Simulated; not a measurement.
# C₃H₄OSi: one molecule under many settings, part 2 of 2

Gaussian basis; the settings change from run to run. Earlier steps stand in the parts before.

**7. CCSD(T)/6-31G**

Options: density fitting with cc-pVTZ-jkfit.

in.yaml

```yaml
crystal:
  periodic: [false, false, false]
  atoms:
    - {symbol: C, position_ang: [0.495753, 2.299527, -0.426391]}
    - {symbol: C, position_ang: [0.668149, 1.109227, -0.466835]}
    - {symbol: C, position_ang: [0.743645, -0.336136, -0.433694]}
    - {symbol: O, position_ang: [1.647226, -0.952790, -0.953337]}
    - {symbol: Si, position_ang: [-0.695303, -1.227512, 0.497091]}
    - {symbol: H, position_ang: [0.369457, 3.357393, -0.406783]}
    - {symbol: H, position_ang: [-0.457738, -2.686837, 0.419595]}
    - {symbol: H, position_ang: [-1.977473, -0.853177, -0.152032]}
    - {symbol: H, position_ang: [-0.705214, -0.755797, 1.905188]}
basis:
  gaussian: {orbitals: 6-31G, fitting: {mean_field: cc-pVTZ-jkfit}}
hamiltonian: {xc: {name: HF}}
correlation: {method: ccsd_t}
```

On the command line:

```console
> dft run in.yaml --threads 2 --pin off --events-out ev --progress --plain --max-ram 4352MiB
```

The program printed, cut to the lines that bear on the results:

```text
Functional definition: HF
  name "HF"
  cite "Fock, Z. Phys. 61, 126 (1930) doi:10.1007/BF01340294"
  parent pbe
[...]
557 factors; integrals over basis functions are off by at most 2.8e-3 eV
[...]
mean field -13047.39433538 eV, -479.4828979838 hartree, gradient 1.6e-6 eV, S^2 0.000000; 0 other end points of the search recorded, 0 dependent functions left out; unrestricted orbitals would lower it
9 core orbitals not correlated: weight in the atoms' cores, before any rotation towards them, 1.000 or more for the frozen orbitals, at most 0.000 for the correlated occupied ones
reference -13047.39433538 eV, -479.4828979838 hartree; 13, 13 occupied and 35, 35 virtual orbitals, 557 factors
second order -12.17347863 eV of doubles, -0.00000000 eV of singles
cycle   1  -12.19896258 eV  change   -2.5e-2 eV  update   1.2e-1
[...]
cycle  10  -12.96496226 eV  change    2.1e-5 eV  update   1.6e-5
perturbative correction -0.43741339 eV, -0.0160746454 hartree
Total energy: -13060.79671103 eV, -479.9754262043 hartree
```

Run time: 1 s. Hardware: 2 threads of Arm Neoverse V1, shared host.

T1 0.015.

**8. B3LYP/def2-SVPD**

This run has multiplicity 3, restricted open-shell orbitals, D3(BJ) with three-body dispersion, high accuracy.

in.yaml, as its differences from that of step 7:

```diff
@@ -13,4 +13,6 @@
 basis:
-  gaussian: {orbitals: 6-31G, fitting: {mean_field: cc-pVTZ-jkfit}}
-hamiltonian: {xc: {name: HF}}
-correlation: {method: ccsd_t}
+  gaussian: {orbitals: def2-SVPD}
+magnetization: {spin_polarized: false, initial_magnetization: 2}
+hamiltonian: {xc: {name: B3LYP}, dispersion: d3bjatm}
+accuracy: high
+output: {forces: true}
```

Launched as before.

The program printed, cut to the lines that bear on the results:

```text
Functional definition: B3LYP
  name "B3LYP"
  cite "Stephens, Devlin, Chabalowski & Frisch, J. Phys. Chem. 98, 11623 (1994) doi:10.1021/j100096a001"
  cite "Becke, Phys. Rev. A 38, 3098 (1988) doi:10.1103/PhysRevA.38.3098"
  cite "Lee, Yang & Parr, Phys. Rev. B 37, 785 (1988) doi:10.1103/PhysRevB.37.785"
  cite "Vosko, Wilk & Nusair, Can. J. Phys. 58, 1200 (1980) doi:10.1139/p80-159"
[...]
2739 factors; integrals over basis functions are off by at most 3.8e-9 eV
[...]
mean field -13089.85824222 eV, -481.0434177770 hartree, gradient 3.4e-8 eV, S^2 2.000000; 2 other end points of the search recorded, 0 dependent functions left out
[...]
reference -13089.85828958 eV, -481.0434195173 hartree; 23, 21 occupied and 116, 118 virtual orbitals, 2739 factors
Total energy: -13090.19718854 eV, -481.0558738244 hartree
Atom 0 at     0.495753     2.299527    -0.426391 Å, force    -0.187239     1.658244     0.024007 eV/Å
Atom 1 at     0.668149     1.109227    -0.466835 Å, force    -0.130790    -3.278281     0.260638 eV/Å
Atom 2 at     0.743645    -0.336136    -0.433694 Å, force    -3.187413     4.288621     1.711327 eV/Å
Atom 3 at     1.647226    -0.952790    -0.953337 Å, force     3.410639    -2.936495    -1.927014 eV/Å
Atom 4 at    -0.695303    -1.227512     0.497091 Å, force     0.016567     0.042752    -0.009823 eV/Å
Atom 5 at     0.369457     3.357393    -0.406783 Å, force    -0.013414     0.238197    -0.004998 eV/Å
Atom 6 at    -0.457738    -2.686837     0.419595 Å, force     0.049884    -0.051303    -0.028171 eV/Å
Atom 7 at    -1.977473    -0.853177    -0.152032 Å, force    -0.013401     0.017400    -0.073025 eV/Å
Atom 8 at    -0.705214    -0.755797     1.905188 Å, force     0.055168     0.020866     0.047060 eV/Å
Dipole moment:    -0.334515    -0.011634     0.205321 e Å
```

Run time: 21 s. Hardware: 2 threads of Arm Neoverse V1, shared host; peak memory 0.75 GiB.

Largest force 5.611 eV/Å, dipole 1.89 D.

**9. PBE0-DH/def2-TZVPD**

This run has relativity set to none.

in.yaml, as its differences from that of step 8:

```diff
@@ -13,6 +13,4 @@
 basis:
-  gaussian: {orbitals: def2-SVPD}
-magnetization: {spin_polarized: false, initial_magnetization: 2}
-hamiltonian: {xc: {name: B3LYP}, dispersion: d3bjatm}
-accuracy: high
+  gaussian: {orbitals: def2-TZVPD}
+hamiltonian: {xc: {name: PBE0-DH}, pseudopotentials: {relativity: none}}
 output: {forces: true}
```

Launched as before.

The program printed, cut to the lines that bear on the results:

```text
Functional definition: PBE0-DH
  name "PBE0-DH"
  cite "Brémond & Adamo, J. Chem. Phys. 135, 024106 (2011) doi:10.1063/1.3604569"
  cite "Perdew, Burke & Ernzerhof, Phys. Rev. Lett. 77, 3865 (1996) doi:10.1103/PhysRevLett.77.3865"
[...]
1507 factors; integrals over basis functions are off by at most 8.2e-4 eV
[...]
mean field -13086.57894443 eV, -480.9229058059 hartree, gradient 2.3e-6 eV, S^2 0.000000; 0 other end points of the search recorded, 0 dependent functions left out
9 core orbitals not correlated: weight in the atoms' cores, before any rotation towards them, 1.000 or more for the frozen orbitals, at most 0.000 for the correlated occupied ones
reference -13086.57897058 eV, -480.9229067671 hartree; 13, 13 occupied and 208, 208 virtual orbitals, 1507 factors
second order -27.19053086 eV of doubles, -0.00000000 eV of singles
[...]
Total energy: -13089.97778694 eV, -481.0478109645 hartree
Atom 0 at     0.495753     2.299527    -0.426391 Å, force     0.013436    -0.075583    -0.003627 eV/Å
Atom 1 at     0.668149     1.109227    -0.466835 Å, force     0.002036     0.147892    -0.008123 eV/Å
Atom 2 at     0.743645    -0.336136    -0.433694 Å, force     0.061622    -0.138437    -0.033037 eV/Å
Atom 3 at     1.647226    -0.952790    -0.953337 Å, force    -0.176642     0.143926     0.101041 eV/Å
Atom 4 at    -0.695303    -1.227512     0.497091 Å, force    -0.007772    -0.020485     0.006168 eV/Å
Atom 5 at     0.369457     3.357393    -0.406783 Å, force     0.014853    -0.108905    -0.003512 eV/Å
Atom 6 at    -0.457738    -2.686837     0.419595 Å, force    -0.012124     0.099502     0.002722 eV/Å
Atom 7 at    -1.977473    -0.853177    -0.152032 Å, force     0.092476    -0.021172     0.033208 eV/Å
Atom 8 at    -0.705214    -0.755797     1.905188 Å, force     0.012116    -0.026738    -0.094841 eV/Å
Dipole moment:    -0.414741     0.361265     0.234098 e Å
```

Run time: 27 s. Hardware: 2 threads of Arm Neoverse V1, shared host; peak memory 0.78 GiB.

Largest force 0.249 eV/Å, dipole 2.87 D.

**10. wPBEh/def2-mTZVPP**

This run has charge +1, multiplicity 2, relativity set to scalar, high accuracy.

in.yaml, as its differences from that of step 9:

```diff
@@ -13,4 +13,7 @@
 basis:
-  gaussian: {orbitals: def2-TZVPD}
-hamiltonian: {xc: {name: PBE0-DH}, pseudopotentials: {relativity: none}}
+  gaussian: {orbitals: def2-mTZVPP}
+total_charge: 1
+magnetization: {spin_polarized: true, initial_magnetization: 1}
+hamiltonian: {xc: {name: wPBEh}, pseudopotentials: {relativity: scalar}}
+accuracy: high
 output: {forces: true}
```

Launched as before.

The program printed, cut to the lines that bear on the results:

```text
Functional definition: wPBEh
  name "wPBEh"
  cite "Heyd, Scuseria & Ernzerhof, J. Chem. Phys. 118, 8207 (2003) doi:10.1063/1.1564060"
  cite "Krukau, Vydrov, Izmaylov & Scuseria, J. Chem. Phys. 125, 224106 (2006) doi:10.1063/1.2404663"
  cite "Heyd & Scuseria, J. Chem. Phys. 120, 7274 (2004) doi:10.1063/1.1668634"
  cite "Ernzerhof & Perdew, J. Chem. Phys. 109, 3313 (1998) doi:10.1063/1.476928"
  cite "Perdew, Burke & Ernzerhof, Phys. Rev. Lett. 77, 3865 (1996) doi:10.1103/PhysRevLett.77.3865"
  parent pbe
[...]
2572 factors; integrals over basis functions are off by at most 1.4e-8 eV
116 factors; integrals over basis functions are off by at most 1.5e-9 eV
[...]
mean field -13098.99145082 eV, -481.3790570022 hartree, gradient 2.4e-8 eV, S^2 0.760071; 0 other end points of the search recorded, 0 dependent functions left out
[...]
Total energy: -13098.99145492 eV, -481.3790571530 hartree
Relativity: scalar
Atom 0 at     0.495753     2.299527    -0.426391 Å, force     0.016864    -0.164116    -0.000882 eV/Å
Atom 1 at     0.668149     1.109227    -0.466835 Å, force    -0.135784    -1.820992     0.183888 eV/Å
Atom 2 at     0.743645    -0.336136    -0.433694 Å, force     1.469214     2.731817    -1.049912 eV/Å
Atom 3 at     1.647226    -0.952790    -0.953337 Å, force    -0.698813    -0.173537     0.437591 eV/Å
Atom 4 at    -0.695303    -1.227512     0.497091 Å, force    -1.738908    -1.550202     1.148278 eV/Å
Atom 5 at     0.369457     3.357393    -0.406783 Å, force    -0.006335     0.250579    -0.010169 eV/Å
Atom 6 at    -0.457738    -2.686837     0.419595 Å, force     0.246483     0.209825    -0.162199 eV/Å
Atom 7 at    -1.977473    -0.853177    -0.152032 Å, force     0.394618     0.255703    -0.321631 eV/Å
Atom 8 at    -0.705214    -0.755797     1.905188 Å, force     0.452662     0.260924    -0.224965 eV/Å
Dipole moment:    -0.231675     0.361746     0.122250 e Å
```

Wall time 18 s (2 threads of Arm Neoverse V1, shared host); peak memory 0.73 GiB.

Largest force 3.275 eV/Å, ⟨S²⟩ 0.760.

**11. All runs side by side**

| level | charge | multiplicity | geometry | functions | energy (eV) | time |
| --- | --- | --- | --- | --- | --- | --- |
| rPW86-PBE/cc-pVTZ | 0 | 1 | relaxed | 210 | -13119.318 | 7 s |
| RPA/aug-cc-pVTZ | 0 | 1 | relaxed | 326 | -13088.358 | 9 s |
| PBE-QIDH/def2-TZVPP | 0 | 1 | shaken | 222 | -13085.954 | 22 s |
| r2SCAN/STO-3G | 1 | 2 | shaken | 33 | -12927.934 | 2.8 s |
| wB97M-V/def2-TZVPP | 0 | 1 | relaxed | 222 | -13097.712 | 17 s |
| CCSD(T)/6-31G | 0 | 1 | relaxed | 57 | -13060.797 | 1 s |
| B3LYP/def2-SVPD | 0 | 3 | relaxed | 139 | -13090.197 | 21 s |
| PBE0-DH/def2-TZVPD | 0 | 1 | relaxed | 230 | -13089.978 | 27 s |
| wPBEh/def2-mTZVPP | 1 | 2 | relaxed | 128 | -13098.991 | 18 s |

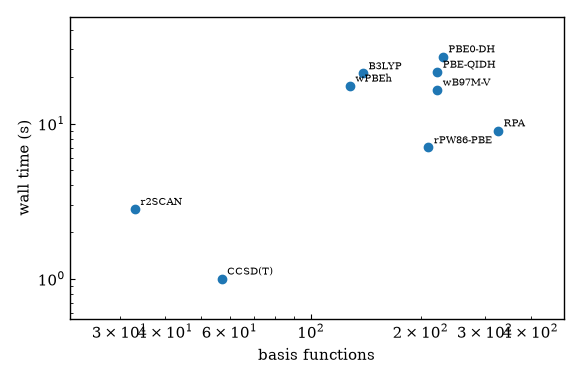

Wall time against the number of basis functions (shared host).

**12. Outcome**

The summary covers parts 1 to 2.

| quantity | value |
| --- | --- |
| runs | 9 |
| quickest | CCSD(T)/6-31G, 1 s |
| slowest | PBE0-DH/def2-TZVPD, 27 s |
| spread of total energies, same state and geometry | 58.5 eV |
| dipole, same state and geometry | 2.79 to 2.87 D |

What this shows: PBE0-DH/def2-TZVPD took 27 times as long as CCSD(T)/6-31G. The jobs differ in tasks and options as well as level. Total energies at one charge and spin differ by 59 eV between levels, so only differences within one level mean anything. At the PBE0-D4/def2-TZVP geometry and in the same state, runs without warnings or point charges leave forces up to 0.72 eV/Å (wB97M-V/def2-TZVPP), against 8.1 eV/Å where the atoms were moved.
